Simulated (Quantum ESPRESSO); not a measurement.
# ZrS₂: electron bands

ZrS₂ in the trigonal space group P3̄m1, a = 3.691 Å and c = 6.041 Å. The plot shows bands taken from a PBE calculation by Quantum ESPRESSO (a plane-wave cutoff of 789 eV). Dots are the computed points. Zero is the top of the valence band.

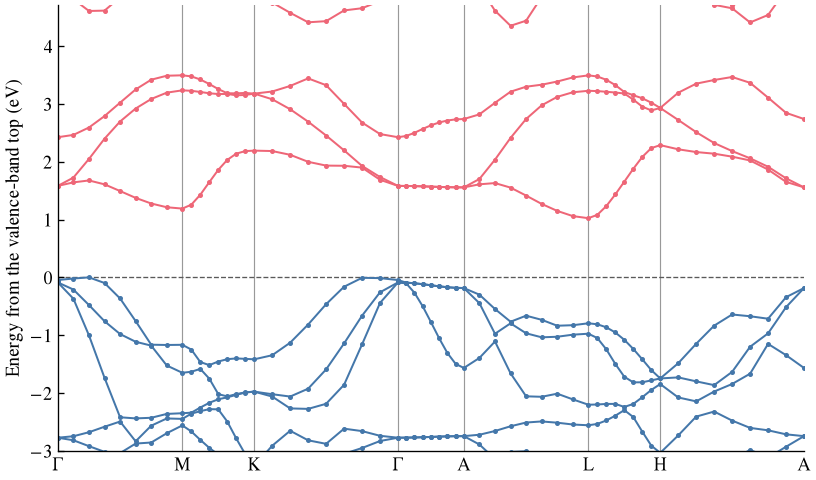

Along this path the valence-band top lies between Γ and M (about 25 % of the way from Γ) and the conduction-band bottom at L. The gap between them is 1.02 eV and indirect; the smallest vertical gap is 1.63 eV, at Γ. Another maximum, between Γ and K (about 25 % of the way from Γ), lies only 8 meV lower. Gaps from PBE tend to fall short of measured ones, often by a third or more.

```
point  highest filled (eV)  lowest empty (eV)  difference (eV)
    Γ                −0.05               1.58             1.63
    M                −1.17               1.19             2.36
    K                −1.42               2.19             3.61
    A                −0.18               1.56             1.74
    L                −0.79               1.02             1.82
    H                −1.75               2.29             4.04
```

Wall times in the study that this comes from, which may hold more runs than are used here (Quantum ESPRESSO's pw.x, PBE, ZrS2, 3 atoms, cutoff 58 Ry), all on 4 MPI ranks of AMD EPYC 7R43 (Zen 3), shared host:

| run | k-mesh | wall time |
| --- | --- | --- |
| SCF | 6×6×4 | 6.2 s |
| bands at fixed density | – | 5.4 s |

Each time is that of one step. Some steps read the files of earlier runs, which need not all be listed here.

[This study's Quantum ESPRESSO runs used version 7.5.]
